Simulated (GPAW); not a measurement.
System: CaNi₂, space group Fd-3m (No. 227).

Input file:
```
from ase.eos import EquationOfState
from ase.io import Trajectory, read
from ase.units import GPa
from gpaw import GPAW, PW, setup_paths

setup_paths.insert(0, '.')

atoms = read('CaNi2.xyz')
atoms.set_initial_magnetic_moments([1.0, 1.0, 1.0, 1.0, 0.0, 0.0])

traj = Trajectory('eos.traj', 'w')
volumes, energies = [], []
for x in [0.94, 0.96, 0.98, 1.0, 1.02, 1.04, 1.06]:
    a = atoms.copy()
    a.set_cell(atoms.cell * x**(1 / 3), scale_atoms=True)
    calc = GPAW(mode=PW(600),
                xc='GGA_X_B88+GGA_C_P86',
                kpts={'size': (4, 4, 4), 'gamma': True},
                occupations={'name': 'fermi-dirac', 'width': 0.05},
                nbands=69,
                convergence={'density': 1e-05, 'energy': 1e-05},
                maxiter=150,
                txt=f'eos-{x:.2f}.txt')
    a.calc = calc
    energies.append(a.get_potential_energy(force_consistent=True))
    volumes.append(a.get_volume())
    p = -a.get_stress()[:3].mean() / GPa
    calc.write(f'eos-{x:.2f}.gpw')
    traj.write(a)
    print(f'{x:.2f} {volumes[-1]:10.4f} A^3 {energies[-1]:14.6f} eV {p:9.3f} GPa', flush=True)

v0, e0, B = EquationOfState(volumes, energies, eos='birchmurnaghan').fit()
print(f'V0 = {v0:.4f} A^3, E0 = {e0:.6f} eV, B0 = {B / GPa:.2f} GPa')
```

Launched with:
```bash
gpaw-setup -f GGA_X_B88+GGA_C_P86 Ca Ni
OMP_NUM_THREADS=1 python run.py
```

How it was computed, with GPAW 26.7.0: PAW DFT in plane waves, on a grid or in atomic orbitals, collinear spins; energies at scaled volumes of the given cell, shape and fractions fixed, counted from the fit's minimum, third-order Birch-Murnaghan fit. Level: BP86, collinear spin.

k mesh 4×4×4; occupations Fermi–Dirac; smearing width 0.05 eV; potentials PAW data sets made by gpaw setup for the functional; wave cutoff 600 eV; program settings basis pw.

Describe the result: the energy and pressure against volume. The volume takes the values 14.17, 14.47, 14.77, 15.07, 15.37, 15.68, 15.98 Å³/atom.

A third-order Birch–Murnaghan fit gives V0 = 15.53 Å³/atom, B0 = 95.6 GPa and B′ = 4.5. The energy is 41.80 meV/atom at volume 14.17 Å³/atom and 3.74 meV/atom at 15.98 Å³/atom; the lowest computed point is at volume 15.37 Å³/atom (0.44 meV/atom). The pressure falls from 10.65 GPa at volume 14.17 Å³/atom to −2.63 GPa at 15.98 Å³/atom, and changes sign near 15.52 Å³/atom.

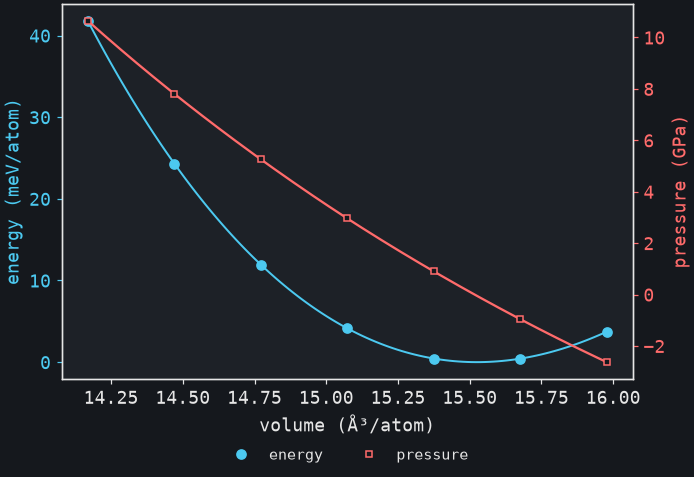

Limits of the calculation: coarse k mesh.

Time and hardware: the BP86 equation of state behind this (6 atoms in its input) needed 8.6 min on one thread of Intel Xeon Platinum 8488C (Sapphire Rapids). The host was shared with other jobs, which can slow a run.
